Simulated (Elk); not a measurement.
**Electronic structure of magnetic SrFeO3**

Aim: the bands and densities of states of SrFeO3 in the lowest state of several starts.

Main program and level: Elk 11.2.3 (patched build); PBE with U = 4.50 eV on Fe d; all-electron APW+lo, Dirac cores, scalar-relativistic bands.

## (1) Set-up

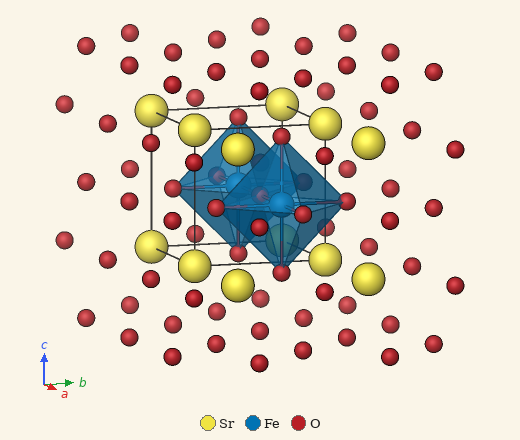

The starting structure, seen slightly off an axis (strontium yellow, iron blue, oxygen red). 2×1×1 cells are drawn. Some periodic images of atoms are drawn too.

The cell comes from a database of computed structures and need not be the stable phase.

## (2) Ground-state run

Bands and densities of states are read from a converged potential, so the magnetic state comes first.

This is the lowest of the starts that converged (ferro +).

Moments are seeded by fields in the spheres (the last three columns under atoms), set against the wanted direction and reduced each loop.

elk.in reads:

```
tasks
  0
  33
  73

xctype
  20

rgkmax
  7.0

nempty
  12

swidth
  0.001837

reducebf
  0.6

epsengy
  1e-05

maxscl
  100

lmaxi
  3

lmaxo
  10

lmaxapw
  10

spinpol
  .true.

sppath
  './'

avec
  7.23540945153 0.00000000000 0.00000000000
  0.00000000000 7.23540945153 0.00000000000
  0.00000000000 0.00000000000 7.23540945153

atoms
  3
  'Sr.in'
  1
  0.0000000000 0.0000000000 0.0000000000   0.000000 0.000000 0.000000
  'Fe.in'
  1
  0.5000000000 0.5000000000 0.5000000000   0.000000 0.000000 -0.400000
  'O.in'
  3
  0.0000000000 0.5000000000 0.5000000000   0.000000 0.000000 0.000000
  0.5000000000 0.0000000000 0.5000000000   0.000000 0.000000 0.000000
  0.5000000000 0.5000000000 0.0000000000   0.000000 0.000000 0.000000

ngridk
  6 6 6

dft+u
  1 1
  2 2 0.165372 0.000000

plot3d
  0 0 0
  1 0 0
  0 1 0
  0 0 1
  20 20 20
```

On the command line:

```bash
$ OMP_NUM_THREADS=2 elk
```

Numbers of over 12 decimals in the logs are rounded to 6 here.

Log:

```text
┌─────────────────────────┐
│ Elk code version 11.2.3 │
└─────────────────────────┘

All units are atomic (Hartree, Bohr, etc.)

┌─────────────────────────────────────────────────┐
│ Ground-state run starting from atomic densities │
└─────────────────────────────────────────────────┘

Lattice vectors :
   7.235409452       0.000000000       0.000000000
   0.000000000       7.235409452       0.000000000
   0.000000000       0.000000000       7.235409452

Species : 1 (Sr)
 parameters loaded from : Sr.in
 name : strontium
 nuclear charge    :   -38.00000000
 electronic charge :    38.00000000
 atomic mass :    159721.4892
 muffin-tin radius :    2.600000000
 number of radial points in muffin-tin :   1193
 inner part over the whole radius :   0.9909106339E-02
 number on inner part of muffin-tin    :    847
 approximate nuclear radius :   0.8067967193E-04
 number of mesh points to nuclear radius :    415
 atomic positions (lattice), magnetic fields (Cartesian) :
  1 :   0.00000000  0.00000000  0.00000000    0.00000000  0.00000000  0.00000000

Species : 2 (Fe)
 parameters loaded from : Fe.in
 name : iron
 nuclear charge    :   -26.00000000
 electronic charge :    26.00000000
 atomic mass :    101799.2075
 muffin-tin radius :    2.038688415
 number of radial points in muffin-tin :    993
 inner part over the whole radius :   0.9910363824E-02
 number on inner part of muffin-tin    :    697
 approximate nuclear radius :   0.7160107270E-04
 number of mesh points to nuclear radius :    335
 atomic positions (lattice), magnetic fields (Cartesian) :
  1 :   0.50000000  0.50000000  0.50000000    0.00000000  0.00000000 -0.40000000

Species : 3 (O)
 parameters loaded from : O.in
 name : oxygen
 nuclear charge    :   -8.000000000
 electronic charge :    8.000000000
 atomic mass :    29165.12205
 muffin-tin radius :    1.529016311
 number of radial points in muffin-tin :    593
 inner part over the whole radius :   0.9975473927E-02
 number on inner part of muffin-tin    :    406
 approximate nuclear radius :   0.5115538663E-04
 number of mesh points to nuclear radius :    175
 atomic positions (lattice), magnetic fields (Cartesian) :
  1 :   0.00000000  0.50000000  0.50000000    0.00000000  0.00000000  0.00000000
  2 :   0.50000000  0.00000000  0.50000000    0.00000000  0.00000000  0.00000000
  3 :   0.50000000  0.50000000  0.00000000    0.00000000  0.00000000  0.00000000

Total number of atoms per unit cell :    5
Total muffin-tin volume :    154.0357206
 ratio of muffin-tin to unit cell volume :   0.4066606083

Spin treatment :
 spin-polarised
 global magnetic field (Cartesian) :    0.000000000       0.000000000       0.000000000
 collinear magnetisation in z-direction

Number of Bravais lattice symmetries :   48
Number of crystal symmetries         :   48
Crystal has inversion symmetry
Real symmetric eigensolver will be used

k-point grid :      6     6     6
k-point offset :    0.000000000       0.000000000       0.000000000
k-point set is reduced with full crystal symmetry group
Total number of k-points :       20

Muffin-tin radius times maximum |G+k| :    7.000000000
 using average radius
Maximum |G+k| for APW functions       :    3.793734710
Maximum (1/2)|G+k|²                   :    7.196211524
Maximum |G| for potential and density :    12.00000000
Constant for pseudocharge density :    8
 order of it for each species :   15  15  15
 order of it for pair densities of each species (exact exchange by exxq0 0: 19) :   15  12   5
Radial integration step length :    1

G-vector grid sizes :     28    28    28
Number of G-vectors :    11067

Maximum angular momentum used for
 APW functions            :   10
 outer part of muffin-tin :   10
 inner part of muffin-tin :    3

Number of empty states         :     60
Total number of valence states :    166
Total number of core states    :     44

Third-order local-orbitals added for an l without core states : T
Total number of local-orbitals :     55

Exchange-correlation functional :     20     0     0
 Perdew-Burke-Ernzerhof, Phys. Rev. Lett. 77, 3865 (1996)
 gradient requirement :    1
 generalised gradient approximation (GGA)

DFT+U calculation
 fully localised limit (FLL)
 see Phys. Rev. B 52, R5467 (1995)
 species : 2 (Fe), l = 2, U =   0.16537200, J =   0.00000000

Smearing type :    3
 Fermi-Dirac
Smearing width :   0.1837000000E-02
Effective electronic temperature (K) :    580.0787206

Mixing type :    3
 Broyden mixing, J. Phys. A: Math. Gen. 17, L317 (1984)

Kohn-Sham potential initialised from atomic data

┌──────────────────────────────┐
│ Self-consistent loop started │
└──────────────────────────────┘

┌─────────────────┐
│ Loop number : 1 │
└─────────────────┘

Energies :
 Fermi                       :     0.173795
 sum of occupied eigenvalues :     -2727.6965022065
 electron kinetic            :      4785.9512858694
 core electron kinetic       :      4553.6183285549
 Coulomb                     :     -9278.2808231381
 Coulomb potential           :     -7274.7659095412
 nuclear-nuclear             :     -659.97597515106
 electron-nuclear            :     -9977.5124878892
 Hartree                     :      1359.2076399021
 Madelung                    :     -5640.8978683675
 xc potential                :     -238.70776057665
 xc effective B-field        :    -0.238140
 external B-field            :      0.000000
 exchange                    :     -182.89423226044
 correlation                 :     -3.906967
 DFT+U                       :     0.262753
 electron entropic           :    -0.63671929049466E-03
 total energy                :     -4678.8686206846
 (external B-field energy excluded from total)

Density of states at Fermi energy :    61.79764085
 (states/Hartree/unit cell)

Estimated indirect band gap :   0.8007482290E-02
 from k-point 4 to k-point 5
Estimated direct band gap   :   0.1133845019E-01
 at k-point 2

Charges :
 core                        :    44.00000000
 valence                     :    44.00000000
 interstitial                :    6.905822719
 muffin-tins (core leakage)
  species : 1 (Sr)
   atom 1                    :    35.92265534     (  0.2927481945E-04)
  species : 2 (Fe)
   atom 1                    :    22.94220735     ( -0.2164175239E-06)
  species : 3 (O)
   atom 1                    :    7.409771529     ( -0.9383355426E-08)
   atom 2                    :    7.409771529     ( -0.9383355426E-08)
   atom 3                    :    7.409771529     ( -0.9383355426E-08)
 total in muffin-tins        :    81.09417728
 total calculated charge     :    87.99997426
 total charge                :    88.00000000
 error                       :   0.2573670851E-04

Moments :
 interstitial                :   0.2152145935
 muffin-tins
  species : 1 (Sr)
   atom 1                    :   0.6712037333E-02
  species : 2 (Fe)
   atom 1                    :    3.248174262
  species : 3 (O)
   atom 1                    :   0.5830282102E-01
   atom 2                    :   0.5830282102E-01
   atom 3                    :   0.5830282102E-01
 total in muffin-tins        :    3.429794762
 total moment                :    3.645009356

[... earlier loops left out ...]

┌──────────────────┐
│ Loop number : 26 │
└──────────────────┘

Energies :
 Fermi                       :     0.250207
 sum of occupied eigenvalues :     -2717.9606527757
 electron kinetic            :      4790.8605599249
 core electron kinetic       :      4552.9574147970
 Coulomb                     :     -9282.7160199089
 Coulomb potential           :     -7265.9568088295
 nuclear-nuclear             :     -659.97597515106
 electron-nuclear            :     -9995.0011231871
 Hartree                     :      1372.2610784293
 Madelung                    :     -5649.7376154941
 xc potential                :     -242.55984878107
 xc effective B-field        :    -0.304555
 external B-field            :      0.000000
 exchange                    :     -183.01037399757
 correlation                 :     -3.927152
 DFT+U                       :     0.353226
 electron entropic           :    -0.16059270764516E-03
 total energy                :     -4678.4399206432
 (external B-field energy excluded from total)

Density of states at Fermi energy :    13.48143535
 (states/Hartree/unit cell)

Estimated indirect band gap :   0.1423750767E-02
 from k-point 16 to k-point 19
Estimated direct band gap   :   0.9742720461E-02
 at k-point 19

Charges :
 core                        :    44.00000000
 valence                     :    44.00000000
 interstitial                :    7.194651504
 muffin-tins (core leakage)
  species : 1 (Sr)
   atom 1                    :    36.03343310     (  0.2846442608E-04)
  species : 2 (Fe)
   atom 1                    :    23.95527353     ( -0.2164207427E-06)
  species : 3 (O)
   atom 1                    :    6.938880623     ( -0.2374234587E-08)
   atom 2                    :    6.938880623     ( -0.2374234587E-08)
   atom 3                    :    6.938880623     ( -0.2374234587E-08)
 total in muffin-tins        :    80.80534850
 total calculated charge     :    87.99997274
 total charge                :    88.00000000
 error                       :   0.2725957215E-04

Moments :
 interstitial                :   0.1451873835
 muffin-tins
  species : 1 (Sr)
   atom 1                    :   0.8193802302E-02
  species : 2 (Fe)
   atom 1                    :    3.708831061
  species : 3 (O)
   atom 1                    :   0.7215806756E-01
   atom 2                    :   0.7215806756E-01
   atom 3                    :   0.7215806756E-01
 total in muffin-tins        :    3.933499066
 total moment                :    4.078686450

┌──────────────────────────────┐
│ Self-consistent loop stopped │
└──────────────────────────────┘

Wrote STATE.OUT
```

Run time: 25 min. Hardware: 2 threads of Intel Xeon Platinum 8375C at 2.90GHz (Ice Lake), shared host; peak memory 0.41 GiB; 46 min of CPU time.

Spin moment in the muffin-tin sphere by atom:

| atom | spin moment in the muffin-tin sphere (μB) |
| --- | --- |
| Sr1 | 0.01 |
| Fe2 | 3.71 |
| O3 | 0.07 |
| O4 | 0.07 |
| O5 | 0.07 |

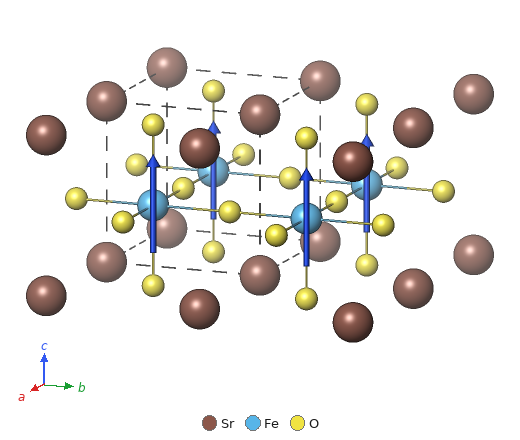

Spin moment in the muffin-tin sphere as arrows, the longest 3.71 μB. Up and down stand for the sign. Arrows give size and sign along the axis of quantisation, drawn up and down the page. 2×2×1 cells are drawn. Some periodic images of atoms are drawn too.

Numbers from this step:

- density of states at the Fermi level: 0.4954 states/eV/cell
- moment between the spheres: 0.1452 μB
- magnetization: 4.079 μB
- final state: ferromagnetic

## (3) Bands and density of states

The potential is kept. Point names follow a standard table for this cell's lattice and can differ from other conventions. The density of states is interpolated from the levels on the mesh (so its value at the Fermi level can differ from the smeared one of the ground-state run), and the bands are solved anew along a path of special points.

Edit elk.in of step 2 so:

```diff
@@ -1,5 +1,5 @@
 tasks
-  0
-  33
-  73
+  10
+  20
+  15
 
@@ -53,3 +53,3 @@
   1
-  0.5000000000 0.5000000000 0.5000000000   0.000000 0.000000 -0.400000
+  0.5000000000 0.5000000000 0.5000000000   0.000000 0.000000 -0.000400
   'O.in'
@@ -67,7 +67,14 @@
 
-plot3d
-  0 0 0
-  1 0 0
-  0 1 0
-  0 0 1
-  20 20 20
+wplot
+  300 60 1
+  -0.35000 0.25000
+
+plot1d
+  7 84
+  0.00000000 0.00000000 0.00000000
+  0.00000000 0.50000000 0.00000000
+  0.50000000 0.50000000 0.00000000
+  0.00000000 0.00000000 0.00000000
+  0.50000000 0.50000000 0.50000000
+  0.00000000 0.50000000 0.00000000
+  0.50000000 0.50000000 0.50000000
```

On the command line:

```bash
$ OMP_NUM_THREADS=2 elk
```

Log:

```text
┌─────────────────────────────────┐
│ Elk code version 11.2.3 started │
└─────────────────────────────────┘

Info(readinput): the functional depends on the density's gradient
 muffin-tin radial points multiplied by    2.00000
 (not where nrmtscf is given)

┌───────────────────┐
│ Current task : 10 │
└───────────────────┘
Info(checkmt): changed muffin-tin radius of species 2 (Fe) from   2.4000 to   2.0387
Info(checkmt): changed muffin-tin radius of species 3 (O) from   1.8000 to   1.5290

Info(writedos):
 Total density of states written to TDOS.OUT

 Partial density of states written to PDOS_Sss_Aaaaa.OUT
 for all species and atoms

 Spin-quantisation axis :    0.000000000       0.000000000       1.000000000

 Eigenvalues of a random matrix symmetrised with the site
 symmetries in the Yₗₘ basis written to ELMIREP.OUT for all
 species and atoms. Degenerate eigenvalues correspond to
 irreducible representations of each site symmetry group

 Interstitial density of states written to IDOS.OUT

 Fermi energy is at zero in plots

 DOS units are states/Hartree/unit cell

┌───────────────────┐
│ Current task : 20 │
└───────────────────┘

Info(bandstr):
 Band structure plot written to BAND.OUT

 Fermi energy is at zero in plot

 Vertex location lines written to BANDLINES.OUT

┌───────────────────┐
│ Current task : 15 │
└───────────────────┘

Info(writelsj):
 muffin-tin L, S and J expectation values written to LSJ.OUT

┌──────────────────┐
│ Elk code stopped │
└──────────────────┘
```

Elapsed: 4.9 min, on 2 threads; peak memory 0.68 GiB.

The electronic bands at the labelled points (eV, zero at the Fermi level; # counts the bands kept):

```
point  up #10  up #11  up #13  up #14  down #7  down #8  down #9  down #10
    Γ   -1.46   -1.46   -0.73   -0.73    -0.60    -0.60    -0.60      0.99
    X   -1.24   -1.24   -1.09   -0.42    -2.06    -1.11    -1.11      1.08
    M   -1.86   -1.57   -0.32    2.07    -1.62    -1.62    -0.06      2.49
    Γ   -1.46   -1.46   -0.73   -0.73    -0.60    -0.60    -0.60      0.99
    R   -0.24   -0.24    2.08    2.08     0.03     0.03     0.03      2.91
    X   -1.24   -1.24   -1.09   -0.42    -2.06    -1.11    -1.11      1.08
    R   -0.24   -0.24    2.08    2.08     0.03     0.03     0.03      2.91
```

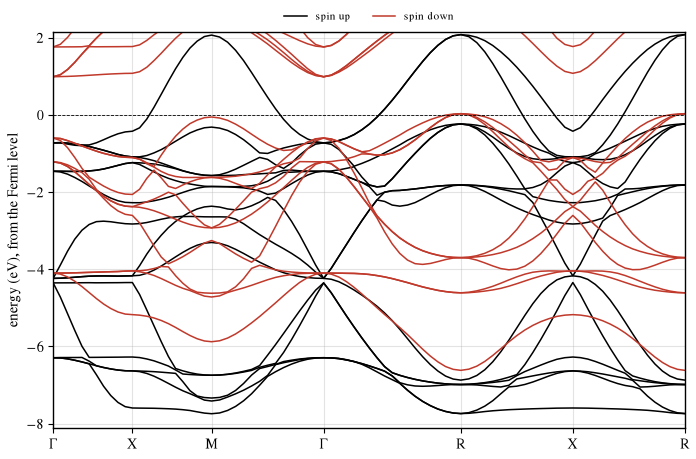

Electronic bands along the path; the two colours are the two spins.

The density of states has structure finer than the step of the table below, so its rows give means over 1 eV, whole bins alone (the curve runs from -9.52 to 6.75 eV). Peaks (eV: height): up -6.7: 5.92, -2.4: 3.04, -2.0: 5.37, -1.4: 3.74; down -5.3: 0.969, -4.1: 4.68, -1.3: 3.59, 2.4: 5.02; Sr1 p up -6.8: 0.0488, -2.0: 0.158; Sr1 p down -4.1: 0.0432, -3.2: 0.0414, -1.3: 0.0383, 2.6: 0.007; Fe2 d up -6.7: 4.61, -2.4: 0.618.

The density of states by energy, zero at the Fermi level; means over each step; 7 of 8 lines; values in states/eV/cell:

```csv
energy (eV),up,down,Sr1 p up,Sr1 p down,Fe2 d up,Fe2 d down,O3 p up
-9,0,0,0,0,0,0,0
-8,0.350,0,3.5e-4,0,0.220,0,0.0266
-7,3.48,0.00105,0.0218,0,2.48,0,0.146
-6,1.15,0.426,0.00325,1.0e-4,0.762,0.0261,0.0598
-5,0.500,0.750,6.7e-4,0.00199,0.133,0.117,0.0631
-4,0.621,2.49,0.00365,0.0249,0.0453,0.339,0.105
-3,0.849,1.44,0.00621,0.0321,0.198,0.173,0.119
-2,2.92,1.14,0.0516,0.0119,0.378,0.0833,0.517
-1,2.54,2.31,0.0104,0.0203,0.149,0.0751,0.554
0,0.846,0.446,0.00187,4.3e-4,0.149,0.00191,0.170
1,0.537,0.205,2.8e-4,4.1e-5,0.165,0.165,0.0956
2,0.210,2.35,1.1e-5,0.00210,0.0707,1.84,0.0383
3,0,1.44,0,0.00204,0,1.11,0
4,0,0.563,0,3.8e-5,0,0.385,0
5,0,0.441,0,0,0,0.286,0
6,1.2e-4,2.2e-4,0,0,0,1.3e-4,0
```

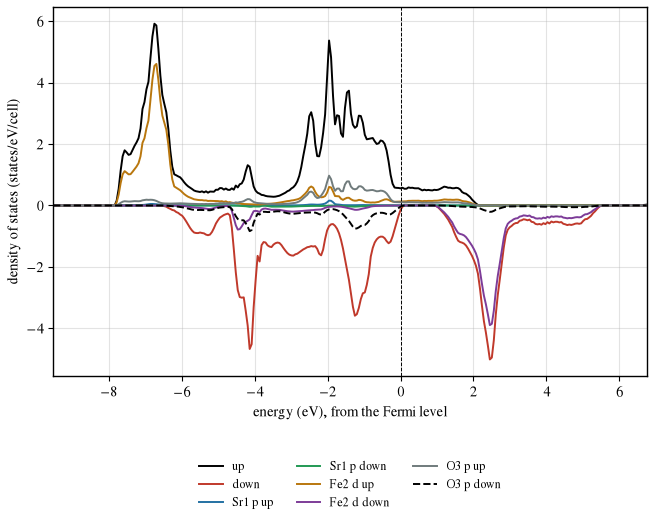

Density of states against energy. Down spins are drawn negative.

## (4) Summary of results

```
state          : ferromagnetic
largest moment : 3.71 μB
```

In words: Right at the Fermi level (the table gives means over its steps) the density of states is 0.56 states/eV a cell for spin up and 0.15 for spin down. Within the window shown, the centres of the Fe2 d states of the two spins lie 7.0 eV apart, a rough measure of the splitting of the spins, to which the U adds. The state is the lowest of the starts that converged; no opposed start was among them. These are Kohn–Sham levels without spin–orbit coupling. Under a U a part-filled d shell can order its orbitals; no such lower state was searched for, and the cell's symmetry can forbid it.

[Logs and program files are shortened in this print: banners, set-up blocks, solver, clock and traceback lines can be left out without a mark of their own.]

[Logs are printed without paths, hosts, clocks, repeated set-up lines and the standing remarks that a program may print on its own settings, such as how far it seeks lower states.]

[Hosts, paths, dates, database ids (printed as entryN), source tags and the programs' standing remarks are cut or masked in the printed files.]

[Where a cell is said to come from a database of computed structures, the database is the Materials Project.]
